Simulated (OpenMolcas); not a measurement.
# Ce³⁺: multiconfigurational calculation

- system: Ce³⁺, among 8 point charges of −1.5 e at 2.85 Å, square antiprism (D4d), axial distortion 1.05, whose field is part of the energies.
- method: state-averaged CASSCF, active space 1 electron in the shell 4f, basis ANO-RCC-VTZP, DKH2 scalar Hamiltonian, spin-orbit coupling by RASSI with atomic mean-field integrals (OpenMolcas)

## Results in brief

- outcome: converged
- energy of the lowest spin-free term: −8858.73793 hartree
- energy of the lowest spin-orbit level: −8858.74380 hartree
- largest spread among components of a term: 0.0 cm⁻¹
- hardware: 1 thread of Intel Xeon (Granite Rapids), 144 GiB of memory available, shared host
- wall time: 7 s

## Notes

To bear in mind: point charges have no covalency.

## The input
```
&GATEWAY
Coord
1

Ce 0.0 0.0 0.0
Basis=ANO-RCC-VTZP
Group=NoSym
NoMove
AngMom=0.0 0.0 0.0
AMFI
XField
8 Angstrom 0
2.284076 0.946095 1.417886 -1.500000
-0.946095 2.284076 1.417886 -1.500000
-2.284076 -0.946095 1.417886 -1.500000
0.946095 -2.284076 1.417886 -1.500000
2.284076 -0.946095 -1.417886 -1.500000
0.946095 2.284076 -1.417886 -1.500000
-2.284076 0.946095 -1.417886 -1.500000
-0.946095 -2.284076 -1.417886 -1.500000
&SEWARD
&RASSCF
FileOrb=start.orb
Symmetry=1
Spin=2
nActEl=1 0 0
Inactive=27
Ras2=7
CIRoot=7 7 1
SDav=7
CIMx=300
Iter=120 100
PrWF=0.3
OrbListing=Nothing
MaxOrb=0
>>> COPY $Project.JobIph JOB001
&RASSI
NrOfJobIphs=1 7
1 2 3 4 5 6 7
IphNames
JOB001
EJob
SpinOrbit
DIPRint=1.0
SOCoupling=1000.0
Subsets=2
Property=9
'ANGMOM' 1 'ANGMOM' 2 'ANGMOM' 3 'MLTPL  1' 1 'MLTPL  1' 2 'MLTPL  1' 3
'AMFI' 1 'AMFI' 2 'AMFI' 3
SOProperty=3
'ANGMOM' 1 'ANGMOM' 2 'ANGMOM' 3
```

The file start.orb holds starting orbitals from an earlier step. A driver script formed the levels outside the program, from RASSI's spin-orbit matrix and the active-space energies, averaged over the components of each term or state.

Launched with:
```bash
OMP_NUM_THREADS=1 MOLCAS_MEM=2252 MOLCAS_PROJECT=a pymolcas a.inp > a.log  # once for each step of the input, in one work folder
```

## The program's output (extracts)
```
--- SEWARD ---
Basis set label: CE.ANO-RCC...8S7P5D3F2G1H.

      Electronic valence basis set:
      ------------------
      Associated Effective Charge  58.000000 au
      Associated Actual Charge     58.000000 au
      Nuclear Model: Point charge

      Shell  nPrim  nBasis  Cartesian Spherical Contaminant
         s      25       8        X
         p      22       7        X
         d      15       5                 X
         f      11       3                 X
         g       4       2                 X
         h       2       1                 X
                  Relativistic Douglas-Kroll-Hess integrals:
                    - DKH order of Hamiltonian: 2
                    - DKH order of Properties : 0
                  Atomic mean-field integrals
--- RASSCF ---
Wave function specifications:
      -----------------------------

      Number of closed shell electrons          54
      Number of electrons in active shells       1
      Max number of holes in RAS1 space          0
      Max nr of electrons in RAS3 space          0
      Number of inactive orbitals               27
      Number of active orbitals                  7
      Number of secondary orbitals              70
      Spin quantum number                      0.5
      State symmetry                             1
Orbital specifications:
      -----------------------

      Symmetry species                           1
                                                 a
      Frozen orbitals                            0
      Inactive orbitals                         27
      Active orbitals                            7
      RAS1 orbitals                              0
      RAS2 orbitals                              7
      RAS3 orbitals                              0
      Secondary orbitals                        70
      Deleted orbitals                           0
      Number of basis functions                104
      Number of CSFs                             7
      Number of root(s) required                 7
      Iter CI   SX   CI       RASSCF       Energy    max ROT     max BLB   max BLB  Level Ln srch  Step   QN
          iter iter root      energy       change     param      element    value   shift minimum  type update
 Nr of preliminary CI iterations:   1
      Total energies have been shifted. Add                -8000.00 au
        1   1   14    0  -858.71217940    0.00E+00  -6.45E-02   25  38 1  1.01E-01*  0.58   0.00    SX    NO
        2   1   14    0  -858.73336044   -2.12E-02*  6.42E-03   25  38 1  2.72E-02*  0.66   0.00    SX    NO
        3   1   12    0  -858.73509880   -1.74E-03*  3.07E-03   25  38 1  1.30E-02*  0.65   0.00    SX    NO
        4   1   10    0  -858.73532889   -2.30E-04*  1.17E-03   25  38 1  4.94E-03*  0.66   0.00    SX    NO
        5   1   10    0  -858.73536583   -3.69E-05*  7.87E-04   25  38 1  2.14E-03*  0.66   1.68    LS   YES
        6   1    9    0  -858.73537302   -7.19E-06* -1.74E-04   22  55 1 -7.62E-04*  0.66   1.00    QN   YES
        7   1    8    0  -858.73537385   -8.29E-07* -9.26E-05   27  31 1 -3.02E-04*  0.66   0.97    QN   YES
        8   1    6    0  -858.73537393   -8.35E-08* -6.90E-05   27  31 1 -1.61E-04*  0.66   1.75    LS   YES
        9   1    7    0  -858.73537395   -1.87E-08*  2.23E-05   27  31 1 -5.57E-05   0.66   1.00    QN   YES
       10   1    5    0  -858.73537396   -4.31E-09   1.34E-05   27  31 1 -2.10E-05   0.66   1.56    QN   YES
      Convergence after 10 iterations
       11   1    5    0  -858.73537396   -7.79E-10   1.34E-05   26  30 1  3.28E-06   0.66   1.56    QN   YES
      Natural orbitals and occupation numbers for root  1
      sym 1:  -0.000000  -0.000000   1.000000   0.000000  -0.000000  -0.000000  -0.000000
      Natural orbitals and occupation numbers for root  2
      sym 1:  -0.000000   0.000000   0.000000  -0.000000   1.000000   0.000000  -0.000000
      Natural orbitals and occupation numbers for root  3
      sym 1:  -0.000000  -0.000000   1.000000  -0.000000  -0.000000   0.000000   0.000000
::    RASSCF root number  1 Total energy:  -8858.73793153
::    RASSCF root number  2 Total energy:  -8858.73720611
::    RASSCF root number  3 Total energy:  -8858.73720611
::    RASSCF root number  4 Total energy:  -8858.73472510
::    RASSCF root number  5 Total energy:  -8858.73472510
::    RASSCF root number  6 Total energy:  -8858.73291188
::    RASSCF root number  7 Total energy:  -8858.73291188
--- RASSI ---
SPIN-FREE ENERGIES:
  (Shifted by EMIN (a.u.) =      -8858.7379315291)

 SF State       Relative EMIN(au)   Rel lowest level(eV)    D:o, cm**(-1)      L_eff

     1             0.0000000000        0.0000000000              0.0000         3.0
     2             0.0007254200        0.0197396828            159.2113         3.0
     3             0.0007254200        0.0197396828            159.2113         3.0
     4             0.0032064299        0.0872514024            703.7300         3.0
     5             0.0032064306        0.0872514218            703.7302         3.0
     6             0.0050196497        0.1365916255           1101.6858         3.0
     7             0.0050196497        0.1365916255           1101.6858         3.0
     Dipole printing threshold changed to   1.00000000E+00

++ Dipole transition strengths (spin-free states):
   -----------------------------------------------
     for osc. strength at least  1.00000000E+00

  ( Max oscillator strength is only    1.6214217217982045E-008 )
--
Eigenvalues of complex Hamiltonian:
   -----------------------------------
  (Shifted by EMIN (a.u.) =      -8858.7379315291)

 SO State       Relative EMIN(au)   Rel lowest level(eV)    D:o, cm**(-1)     J-value

     1            -0.0058717450        0.0000000000              0.0000         2.5
     2            -0.0058717450        0.0000000000              0.0000         2.5
     3            -0.0039183998        0.0531532311            428.7097         2.1
     4            -0.0039183998        0.0531532311            428.7097         2.1
     5            -0.0015892879        0.1165315925            939.8907         1.2
     6            -0.0015892879        0.1165315925            939.8907         1.2
     7             0.0050277540        0.2965904775           2392.1635         3.5
     8             0.0050277540        0.2965904775           2392.1635         3.5
     9             0.0062699831        0.3303932514           2664.8013         3.2
    10             0.0062699831        0.3303932514           2664.8013         3.2
    11             0.0082322465        0.3837891583           3095.4683         2.6
    12             0.0082322465        0.3837891583           3095.4683         2.6
    13             0.0097524489        0.4251559732           3429.1142         1.4
    14             0.0097524489        0.4251559732           3429.1142         1.4
Weights of the five most important spin-orbit-free states for each spin-orbit state.

 SO State  Total energy (au)           Spin-free states, spin, and weights
 -------------------------------------------------------------------------------------------------------
    1        -0.005872       1 0.5  0.4613    2 0.5  0.2694    3 0.5  0.2694    6 0.5  0.0000    7 0.5  0.0000
    2        -0.005872       1 0.5  0.4613    2 0.5  0.2694    3 0.5  0.2694    6 0.5  0.0000    7 0.5  0.0000
    3        -0.003918       4 0.5  0.3049    5 0.5  0.3049    3 0.5  0.1951    2 0.5  0.1951    6 0.5  0.0000
    4        -0.003918       4 0.5  0.3049    5 0.5  0.3049    3 0.5  0.1951    2 0.5  0.1951    6 0.5  0.0000
    5        -0.001589       7 0.5  0.4045    6 0.5  0.4045    5 0.5  0.0955    4 0.5  0.0955    3 0.5  0.0000
    6        -0.001589       7 0.5  0.4045    6 0.5  0.4045    5 0.5  0.0955    4 0.5  0.0955    3 0.5  0.0000
    7         0.005028       1 0.5  0.5387    2 0.5  0.2306    3 0.5  0.2306    6 0.5  0.0000    7 0.5  0.0000
    8         0.005028       1 0.5  0.5387    2 0.5  0.2306    3 0.5  0.2306    6 0.5  0.0000    7 0.5  0.0000
    9         0.006270       3 0.5  0.3049    2 0.5  0.3049    4 0.5  0.1951    5 0.5  0.1951    7 0.5  0.0000
   10         0.006270       3 0.5  0.3049    2 0.5  0.3049    4 0.5  0.1951    5 0.5  0.1951    7 0.5  0.0000
   11         0.008232       5 0.5  0.4045    4 0.5  0.4045    6 0.5  0.0955    7 0.5  0.0955    2 0.5  0.0000
   12         0.008232       5 0.5  0.4045    4 0.5  0.4045    6 0.5  0.0955    7 0.5  0.0955    2 0.5  0.0000
```

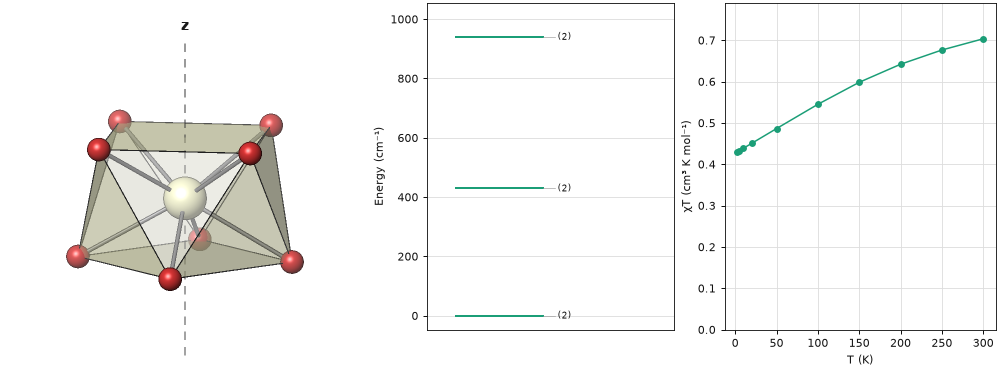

Fig. 1: Ce³⁺ (4f) among 8 point charges of −1.5 e at 2.85 Å, arranged as: square antiprism (D4d), axial distortion 1.05, with its levels and susceptibility. Labels give the representation in O, Td, D4 or D3 as the site allows (double group for half-integer spin) where it could be assigned and, in brackets, the degeneracy; spin-free states, where drawn, share the zero of the spin-orbit levels. Powder susceptibility by Van Vleck's formula. The ground level is a Kramers doublet, 100 % from states of spin multiplicity 2, effective J = 2.50, with |mJ| = 1/2 the largest share (100 %). Its principal g values are 0.92, 2.53 and 2.53, easy-plane. The next level lies at 429 cm⁻¹. The lowest J multiplet spreads over 940 cm⁻¹. χT is 0.429 cm³ K mol⁻¹ at 2 K and 0.703 at 300 K, an effective moment of 2.37 μB.
